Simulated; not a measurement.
**LiO2 (Fm-3m): from the cell to its phonons**

Wanted: vibrations and spectra of LiO2 (Fm-3m); the cell is already relaxed. After the zone centre comes a 4×4×4 q mesh on a 16×16×16 k mesh.

Main program and level: unnamed code; DFT PBE, scalar-relativistic, plane waves, PAW; PAW set soft_1.

## Step 1: The structure

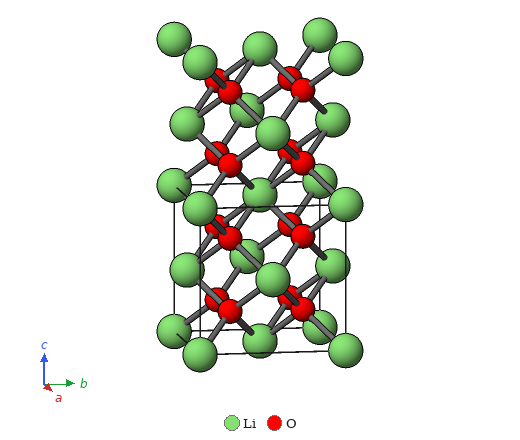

Start, viewed slightly off an axis; lithium green, oxygen red. 1×1×2 cells are drawn. This picture shows the conventional cell, with its axes. Some periodic images of atoms are drawn too.

## Step 2: Zone-centre response

The cell comes from relaxations at this level that are not shown. The zone centre comes first: it holds the modes that light can see, as far as symmetry allows. No field response is asked, since the mesh shows no gap.

File input.yaml:

```yaml
crystal:
  lattice:
    - [0.0, 2.3179693984, 2.3179693984]
    - [2.3179693984, 0.0, 2.3179693984]
    - [2.3179693984, 2.3179693984, 0.0]
  atoms:
    - { symbol: Li, position: [0.0, 0.0, 0.0] }
    - { symbol: O, position: [0.25, 0.25, 0.25] }
    - { symbol: O, position: [0.75, 0.75, 0.75] }
kpoints:
  mp_grid: { grid: [16, 16, 16] }
hamiltonian:
  xc: pbe
  pseudopotentials: { kind: paw, paw: { folder: soft_1 } }
scf:
  occupations: { method: methfessel_paxton, width: 0.2 }
output:
  eigenvalues: true
phonons:
  method: dfpt
```

The run is started by

```bash
> dft run input.yaml --threads 4 --pin off --max-ram 10240MiB --backend cpu --events-out ev --progress --plain --runs-dir out
```

Numbers of over 12 decimals in the logs are rounded to 6 here.

The program printed:

```text
zone centre: on kpoints.mp_grid the ground state, and the responses unless they are solved on pairs of k-points, stand on 349 of the mesh's 4096 k-points, reduced under 8 symmetry operations, with k and −k counted as one. Each operation leaves every solved displacement unchanged or reverses it
Engine: dft, aarch64-unknown-linux-gnu
Pseudopotentials: kind: paw
Pseudopotential: Li, paw, valence charge 3, recommended cutoff 420 eV (normal), soft_1/Li.paw
Pseudopotential: O, paw, valence charge 6, recommended cutoff 420 eV (normal), soft_1/O.paw
Functional definition: PBE
  parameter kappa = 0.804
  parameter beta = 0.066725
  exchange = pbe_x(kappa = kappa, mu = beta*pi^2/3)
  correlation = pbe_c(beta = beta)
Crystal: 3 atoms, lattice volume = 24.909 Å³
Basis set: ecut = 420 eV, 531 PW (Γ), exchange–correlation on 48×48×48 points (8 copies of the dense FFT grid, shifted against one another)
Bands: 12, of which v1, the nominal top of the filled ones, is band 8 counted from 1 (7 counted from 0)
Symmetry: 48 space group operations
k-points: 349 of 4096 (irreducible under 8 space group operations, time reversal used)
Non-local potential: Li, projectors of the file, l = 0: 3, l = 1: 2, l = 2: 1
Non-local potential: O, projectors of the file, l = 0: 2, l = 1: 2, l = 2: 1
PAW form: soft (Blöchl's): semilocal exchange-correlation on the pseudo side does not see the compensation charge
PAW one-centre angular grid: Li, 110 points (default); XC on 96 Gauss nodes
PAW one-centre angular grid: O, 110 points (default); XC on 64 Gauss nodes
Initial density: superposition of atomic densities (chi_scale 0.1, normalization cell, long waves kept (reshape's long-wave potential 0.00 eV rms))
Initial wavefunctions: pseudopotential atomic-orbital guess
Functional: x = pbe(κ = 0.804, μ = 0.219515), c = pbe(β = 0.066725)
SCF iter   1: F=—  HF=-1334.594059 eV  |F-HF|=—  |Δ(HF+E_count)|=         —  Δρ=4.14e-2  dr2=3.48e-1  ethr=3.10e-3  ⟨swp⟩=5.0  Hψ=21499  notcnv=0
preconditioner: auto → none  [metal: Δε(μ)=0.015 eV  Ē_g=16.933 eV  σ=0.200 eV  W_gap=0.06  n_scr=8 (ndim 8)  ℏωp=26.8 eV  f_vac=0.000  D(μ)=2.31/eV (n_scr^D=26)  sad-step TF]
SCF iter   2: F=—  HF=-1334.516376 eV  |F-HF|=—  |Δ(HF+E_count)|=   7.77e-2  S|Δr|=    0.00e0  Δρ=2.56e-2  dr2=1.53e-1  ethr=2.32e-3  ⟨swp⟩=2.0  Hψ=7985  notcnv=0  defer=2
SCF iter   3: F=—  HF=-1334.487276 eV  |F-HF|=—  |Δ(HF+E_count)|=   2.91e-2  S|Δr|=    0.00e0  Δρ=5.69e-3  dr2=5.52e-3  ethr=1.02e-3  ⟨swp⟩=2.5  Hψ=7399  notcnv=0  defer=2
SCF iter   4: F=—  HF=-1334.487286 eV  |F-HF|=—  |Δ(HF+E_count)|=   9.79e-6  S|Δr|=    0.00e0  Δρ=1.43e-3  dr2=2.39e-4  ethr=3.68e-5  ⟨swp⟩=2.3  Hψ=6123  notcnv=0  defer=2
SCF iter   5: F=—  HF=-1334.487771 eV  |F-HF|=—  |Δ(HF+E_count)|=   4.86e-4  S|Δr|=    0.00e0  Δρ=1.86e-4  dr2=6.76e-6  ethr=1.59e-6  ⟨swp⟩=2.0  Hψ=6619  notcnv=0  defer=2
SCF iter   6: F=—  HF=-1334.487769 eV  |F-HF|=—  |Δ(HF+E_count)|=   2.27e-6  S|Δr|=    0.00e0  Δρ=2.19e-5  dr2=9.33e-8  ethr=4.50e-8  ⟨swp⟩=2.4  Hψ=6243  notcnv=0  defer=2
SCF iter   7: F=—  HF=-1334.487769 eV  |F-HF|=—  |Δ(HF+E_count)|=   7.89e-8  S|Δr|=    0.00e0  Δρ=6.04e-7  dr2=4.72e-11  ethr=6.22e-10  ⟨swp⟩=2.0  Hψ=6061  notcnv=0  defer=2
SCF iter   8: F=-1334.487769 eV  HF=-1334.487769 eV  |F-HF|=1.59e-12  |Δ(HF+E_count)|=  2.34e-10  S|Δr|=    0.00e0  Δρ=7.17e-8  dr2=4.99e-13  ethr=1.00e-12  ⟨swp⟩=6.0  Hψ=19692  notcnv=0
SCF 1 converged in 8 iterations: F = -1334.487769 eV  dr2 = 4.99e-13
  greatest PAW one-centre occupation: 1.000 electrons in one spin orbital (limit 2), on the Li atom at site 0 (counted from 0), in its partial waves of l = 0
DFPT response loops at Γ: preconditioner auto → Kerker (q_TF=auto, 2.507 Å⁻¹) (partly filled bands, converged f_vac=0.015); β = 1.00, the filter's whole step (`scf.mixing.beta` (0.50) is not read by the response loops under this deck's `scf.mixing.preconditioner`; to damp them name `kerker` or `kerker_dos`, under which they read `scf.mixing.beta`, and type it under 1.00, their step now; both keys bind the ground state too); Broyden in place of MSR1
SCF converged after 8 iterations
Stability not checked: this state was not tested for a lower state beside it, because cold or Methfessel-Paxton smearing, or corrected tetrahedra, fill the levels in a way that the test cannot read (fill_not_monotonic; see scf.lower_state_search)
Free energy (F): -1334.487769 eV
Harris-Foulkes:  -1334.487769 eV  (|F-HF|=1.59e-12)
Internal energy: -1334.487241 eV  (E = F + TS)
E sigma→0 (E₀):  -1334.487637 eV
Entropy (-TS):   -0.000528 eV (-0.176 meV/atom)
Fermi energy:    3.197775 eV
--- Per-component energies (eV) ---
  E_band       = -124.887555
  E_kinetic    = 342.870604
  E_local      = -696.098105  (includes V_loc(G=0)·N_el)
  E_nonlocal   = 85.766471
  E_hartree    = 215.691851
  E_xc         = -149.248032
  E_vxc        = -190.294964  (∫ρ·V_xc dr)
  E_paw        = -345.186413  (= ΣΔE_a)
  E_vpaw       = -98.517013  (= ΣTr[D̂ρ^β])
  E_aug_tail   = 0.001752  (compensation charges beyond the density's cutoff)
  E_ewald      = -788.285369
  E_smearing   = -0.000528  (= −TS)
  E_closure    = 0.000000  (closes the sum)
  Σ components = -1334.487769   (vs F -1334.487769, Δ=0.00e0)
--- Band table (eV; the first three rows and the last of 349) ---
  k-point 0: bands = [... 4 lower, 0.5972, 0.5972, 3.3634, 3.3634, 3.3634, 14.7091, 17.2290, 17.2290]
  k-point 1: bands = [... 4 lower, 0.6086, 0.6086, 3.3109, 3.3174, 3.3174, 14.7298, 17.3219, 17.3219]
  k-point 2: bands = [... 4 lower, 0.6435, 0.6435, 3.1571, 3.1845, 3.1845, 14.8351, 17.5949, 17.5949]
  k-point 348: bands = [... 4 lower, -1.0507, 1.4607, 1.4607, 4.2490, 4.2923, 17.2672, 19.9960, 19.9960]
--- Phonons (Γ-DFPT): 2 representative perturbations + reference, on 349 of 4096 k-points (Σ response iterations 7) ---
  k mesh reduced under 8 symmetry operations, with k and −k counted as one. Each operation leaves every solved displacement unchanged or reverses it
  ASR residual: 7.689e-5 → 0.000e0 eV/Å²; symmetrization residual: 9.904e-8 eV/Å²
  ASR residual per site (eV/Å²): 7.69e-5 2.32e-5 2.32e-5
  Γ frequencies (cm⁻¹): 0.00 0.00 0.00 368.37 368.37 368.37 454.20 454.20 454.20
  non-analytic LO–TO correction: not included (Born effective charges unavailable; polar crystals: no LO–TO splitting at Γ)
```

It took 14 s on 4 threads of Arm Neoverse N1, shared host; peak memory 0.59 GiB; 50 s of CPU time.

Reading the cycles: dr2 is the Hartree energy of the density residual (eV), the measure of convergence; HF is the Harris–Foulkes estimate of the energy, which meets the free energy F at convergence.

Numbers from this step:

```yaml
volume_per_atom: 8.303 Å³
gap_on_the_k_mesh: 0 eV
sum_rule_residual_before_enforcement: 7.69e-5 eV/Å²
point_group: m-3m
highest_optical_mode_at_the_zone_centre_no_lo_to_term: 454.2 cm⁻¹
lowest_optical_zone_centre_mode: 368.4 cm⁻¹
```

Patterns of degenerate modes are one choice out of their space. The modes at Γ (shares of kinetic energy by element, %):

```tsv
mode	frequency (cm⁻¹)	symmetry	Li %	O %
1	0.0	acoustic	18	82
2	0.0	acoustic	18	82
3	0.0	acoustic	18	82
4	368.4	T2g	0	100
5	368.4	T2g	0	100
6	368.4	T2g	0	100
7	454.2	T1u	82	18
8	454.2	T1u	82	18
9	454.2	T1u	82	18
```

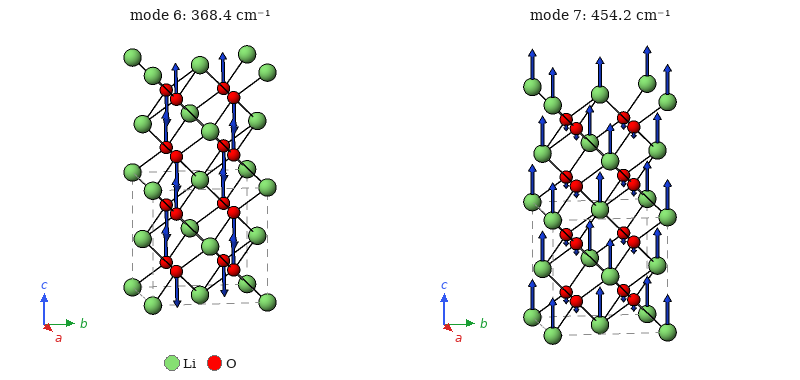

Displacement patterns of modes 6 and 7 at Γ; arrows are exaggerated. 1×1×2 conventional cells are drawn. Some periodic images of atoms are drawn too.

Before it was imposed, the acoustic sum rule was missed by 7.7e-5 eV/Å². Small misses are needed for a sound result but don't prove that mesh and cutoff are converged. The lowest optical mode is real, 368 cm⁻¹.

## Step 3: Response at finite wavevector

Stability and thermal properties need the whole zone. Linear response on a 4×4×4 q mesh gives force constants as far as a supercell of that size would.

Changes to input.yaml since step 2:

```diff
@@ -20 +20,8 @@
   method: dfpt
+  qmesh: [4, 4, 4]
+  temperatures: { t_max: 1000, t_step: 50 }
+  qpath:
+    path:
+      - [[0.0, 0.0, 0.0], [0.5, 0.0, 0.5], [0.625, 0.25, 0.625]]
+      - [[0.375, 0.375, 0.75], [0.0, 0.0, 0.0], [0.5, 0.5, 0.5], [0.5, 0.25, 0.75], [0.5, 0.0, 0.5]]
+    npoints: 10
```

The program printed:

```text
[...]
Crystal: 3 atoms, lattice volume = 24.909 Å³
Basis set: ecut = 420 eV, 531 PW (Γ), exchange–correlation on 48×48×48 points (8 copies of the dense FFT grid, shifted against one another)
Bands: 12, of which v1, the nominal top of the filled ones, is band 8 counted from 1 (7 counted from 0)
Symmetry: 48 space group operations
k-points: 145 of 4096
[...]
SCF iter   1: F=—  HF=-1334.594045 eV  |F-HF|=—  |Δ(HF+E_count)|=         —  Δρ=4.14e-2  dr2=3.48e-1  ethr=3.10e-3  ⟨swp⟩=5.0  Hψ=8939  notcnv=0
[...]
SCF iter   8: F=-1334.487769 eV  HF=-1334.487769 eV  |F-HF|=1.82e-12  |Δ(HF+E_count)|=  2.35e-10  S|Δr|=    0.00e0  Δρ=7.67e-8  dr2=5.56e-13  ethr=1.00e-12  ⟨swp⟩=5.9  Hψ=8117  notcnv=0
SCF 1 converged in 8 iterations: F = -1334.487769 eV  dr2 = 5.56e-13
[...]
phonons: the bands overlap, so this run is a metal and interpolates without the dipole-dipole term. If the crystal is really an insulator or semiconductor, its LO-TO splitting is missing
NSCF: frozen V_eff on 145 k-points
[...]
DFPT response loops at q = (0, 0, 0) (fractional): preconditioner auto → Kerker (q_TF=auto, 2.507 Å⁻¹) (partly filled bands, converged f_vac=0.015); β = 1.00, the filter's whole step (`scf.mixing.beta` (0.50) is not read by the response loops under this deck's `scf.mixing.preconditioner`; to damp them name `kerker` or `kerker_dos`, under which they read `scf.mixing.beta`, and type it under 1.00, their step now; both keys bind the ground state too); Broyden in place of MSR1
[...]
SCF converged after 8 iterations
[...]
Free energy (F): -1334.487769 eV
[...]
Internal energy: -1334.487241 eV  (E = F + TS)
E sigma→0 (E₀):  -1334.487637 eV
Entropy (-TS):   -0.000528 eV (-0.176 meV/atom)
Fermi energy:    3.197775 eV
[...]
--- Band table (eV; the first three rows and the last of 145) ---
  k-point 0: bands = [... 4 lower, 0.5972, 0.5972, 3.3634, 3.3634, 3.3634, 14.7091, 17.2290, 17.2290]
  k-point 1: bands = [... 4 lower, 0.6086, 0.6086, 3.3109, 3.3174, 3.3174, 14.7298, 17.3219, 17.3219]
  k-point 2: bands = [... 4 lower, 0.6435, 0.6435, 3.1571, 3.1845, 3.1845, 14.8351, 17.5949, 17.5949]
  k-point 144: bands = [... 4 lower, -1.0507, 1.4607, 1.4607, 4.2490, 4.2923, 17.2672, 19.9960, 19.9960]
--- Phonons (Γ-DFPT): 2 representative perturbations + reference (Σ response iterations 7) ---
  ASR residual: 7.820e-5 → 0.000e0 eV/Å²; symmetrization residual: 2.713e-7 eV/Å²
  ASR residual per site (eV/Å²): 7.82e-5 2.37e-5 2.37e-5
  Γ frequencies (cm⁻¹): 0.00 0.00 0.00 368.37 368.37 368.37 454.20 454.20 454.20
--- Phonons (arbitrary-q DFPT): 8 irreducible q on the 4×4×4 mesh ---
  q = [0.0000, 0.0000, 0.0000] (star 1, of the zone-centre solve; hermiticity 1.07e-7, symmetrization 7.86e-14): -0.00 0.00 0.00 368.37 368.37 368.37 454.20 454.20 454.20
  q = [0.0000, 0.0000, 0.2500] (star 8, 2 solved perturbations on 2176 of 4096 k-point pairs; hermiticity 2.49e-7, symmetrization 1.95e-13): -192.21 -192.21 213.80 232.13 232.13 238.49 468.92 468.92 483.45
[...]
q = [0.0000, 0.2500, 0.2500] (star 6, 4 solved perturbations in 3616 linear systems a pass and spin channel, the states on 1160 of 4096 k-point pairs; hermiticity 1.46e-7, symmetrization 7.20e-14): -245.64 -43.58 143.75 143.75 274.82 274.82 432.83 490.27 490.27
[...]
sum rule: each row above includes the acoustic sum rule's correction from the zone centre's row sums; it moved no ω² by more than (1.75 cm⁻¹)²
  mesh force constants: q→R imaginary residual 5.60e-18; ASR residual 7.820e-5 → 0.000e0 eV/Å²; symmetrization residual 1.776e-15 eV/Å²
  interpolated dispersion: 62 rows × 9 modes
  density of states and harmonic sums: on the 24×24×24 q-mesh, interpolated from the force constants of a 4×4×4 supercell (no non-analytic term)
  largest difference from the sums on the solved wave vectors: F 7.12e-2 eV, S 9.40e-5 and C_V 2.63e-5 eV/K
  zero-point energy: 0.138957 eV/cell   skipped modes (ω ≤ 0): 889, of them read as no rigid motion or as one in doubt: 886 (2.219e0 modes/cell left out, lowest -370.27 cm⁻¹)   left out of the sums: 2.47e-1 of the cell's modes: C_V's classical limit lies that fraction below 3 k_B per atom; for a crystal, a wire or a layer, F and S can be off by more, and a phonons.interpolated_qmesh denser along its periods is the remedy for the sampling
```

It took 8.2 min on 4 threads; peak memory 3.1 GiB.

Numbers from this step:

| Quantity | Value |
| --- | --- |
| sum-rule residual before enforcement | 7.82e-5 eV/Å² |
| lowest frequency on the path | -370.3 cm⁻¹ |
| highest frequency on the path or at a solved wavevector | 508.3 cm⁻¹ |
| lowest mode on the q mesh (acoustic modes at Γ apart) | -370.3 cm⁻¹ |

Frequencies (cm⁻¹) solved at each irreducible wavevector; negative means imaginary. Frequencies by wavevector, by row:

```tsv
q in reciprocal lattice units	star	mode 1	mode 2	mode 3	mode 4	mode 5	mode 6	mode 7	mode 8	mode 9
0 0 0	1	0	0	0	368.4	368.4	368.4	454.2	454.2	454.2
0 0 0.25	8	-192.2	-192.2	213.8	232.1	232.1	238.5	468.9	468.9	483.4
0 0 -0.5	4	-370.3	-370.3	-323.1	-323.1	-65.2	277.9	463.5	463.5	501.4
0 0.25 0.25	6	-245.6	-43.6	143.8	143.8	274.8	274.8	432.8	490.3	490.3
0 0.25 -0.5	24	-150.8	-113.4	139.5	173.6	240.3	280.8	469.3	488.6	496.8
0 0.25 -0.25	12	-357.9	-292.9	-85.4	-67.5	231.1	239.5	461.2	481	502.2
0 -0.5 -0.5	3	199.5	199.5	275.6	275.6	280	339.9	431.6	508.3	508.3
0.25 -0.5 -0.25	6	-225.4	-225.4	147.6	284.2	294.5	319.1	478.5	478.5	499.8
```

Interpolated from a 4×4×4 q mesh. Phonon branches along the path, in cm⁻¹:

```tsv
point	branch 1	branch 2	branch 3	branch 4	branch 5	branch 6	branch 7	branch 8	branch 9
Γ	0	0	0	368	368	368	454	454	454
X	200	200	276	276	280	340	432	508	508
U	-108	95	168	180	278	352	476	492	496
jump to K	-108	95	168	180	278	352	476	492	496
Γ	0	0	0	368	368	368	454	454	454
L	-370	-370	-323	-323	-65	278	464	464	501
W	-226	-226	148	284	294	319	478	478	500
X	200	200	276	276	280	340	432	508	508
```

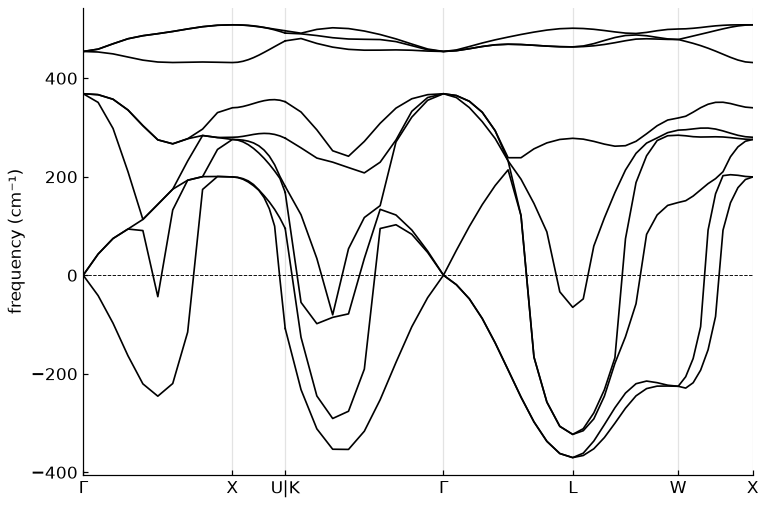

Phonon branches along the path.

The phonon density of states has structure finer than the step of the table below, so its rows give means over 50 cm⁻¹, whole bins alone (the curve runs from -375 to 515 cm⁻¹). Peaks (cm⁻¹: height): 265.0: 0.0301, 495.0: 0.0935.

Tetrahedra on a 24×24×24 mesh, mean over bins of 10 cm-1. Interpolated from a 4×4×4 q mesh. The phonon density of states by wavenumber; means over each step:

```tsv
wavenumber (cm⁻¹)	phonon density of states (1/cm⁻¹/cell)
-350	0.00356
-300	0.00641
-250	0.00979
-200	0.00867
-150	0.00581
-100	0.00487
-50	0.00345
0	0.00326
50	0.00413
100	0.00726
150	0.0114
200	0.0127
250	0.0235
300	0.0114
350	0.00382
400	0
450	0.0207
```

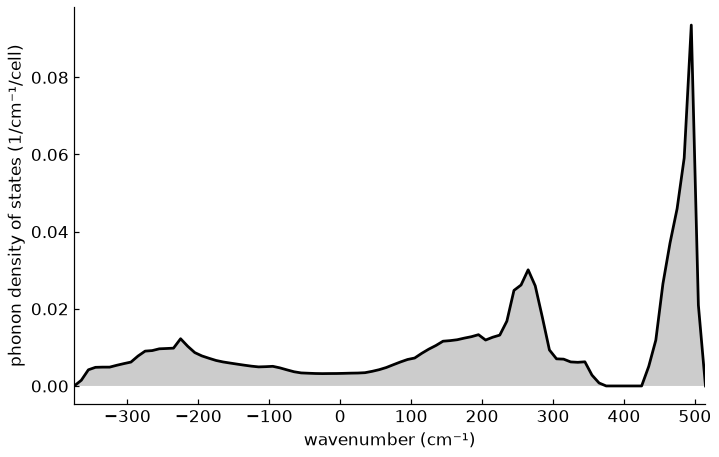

Phonon density of states against wavenumber.

The partial phonon density of states has structure finer than the step of the table below, so its rows give means over 50 cm⁻¹, whole bins alone (the curve runs from -378 to 533 cm⁻¹). Peaks (cm⁻¹: height): Li 493.2: 0.0570; O -246.5: 0.01, 263.8: 0.0270, 493.2: 0.0170.

Phonopy on the run's constants, 21x21x21 mesh, Gaussian sigma 6.5 cm-1. Interpolated from a 4×4×4 q mesh. Table of partial phonon density of states by wavenumber; means over each step; values in 1/cm⁻¹/cell:

```tsv
wavenumber (cm⁻¹)	Li	O
-350	3.9e-4	0.00332
-300	5.9e-4	0.00603
-250	8.1e-4	0.00889
-200	9.1e-4	0.00773
-150	6.9e-4	0.00540
-100	5.9e-4	0.00403
-50	5.6e-4	0.00388
0	1.5e-4	9.7e-4
50	5.3e-4	0.00316
100	0.00125	0.00701
150	0.00162	0.00994
200	0.00148	0.0112
250	0.00149	0.0216
300	5.8e-4	0.0111
350	1.8e-4	0.00378
400	7.5e-5	1.8e-5
450	0.0178	0.00295
500	0.0303	0.00885
```

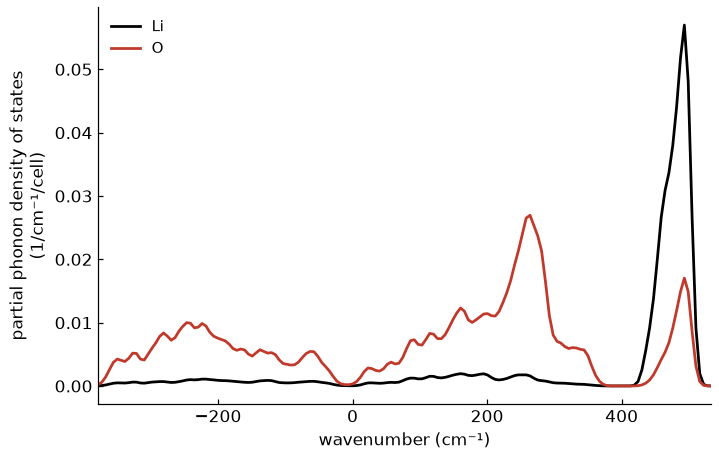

Partial phonon density of states against wavenumber.

Symmetry leaves 8 wavevectors to solve. The lowest mode among them, the acoustic zeros apart, lies at q = (0, 0, -0.5) and is imaginary, 370.3i cm⁻¹, so the energy falls along it.

[end of part 1 of 2]

[Logs are printed without paths, hosts, clocks, repeated set-up lines and the standing remarks that a program may print on its own settings, such as how far it seeks lower states.]

[Hosts, paths, dates, database ids (printed as entryN), source tags and the programs' standing remarks are cut or masked in the printed files.]
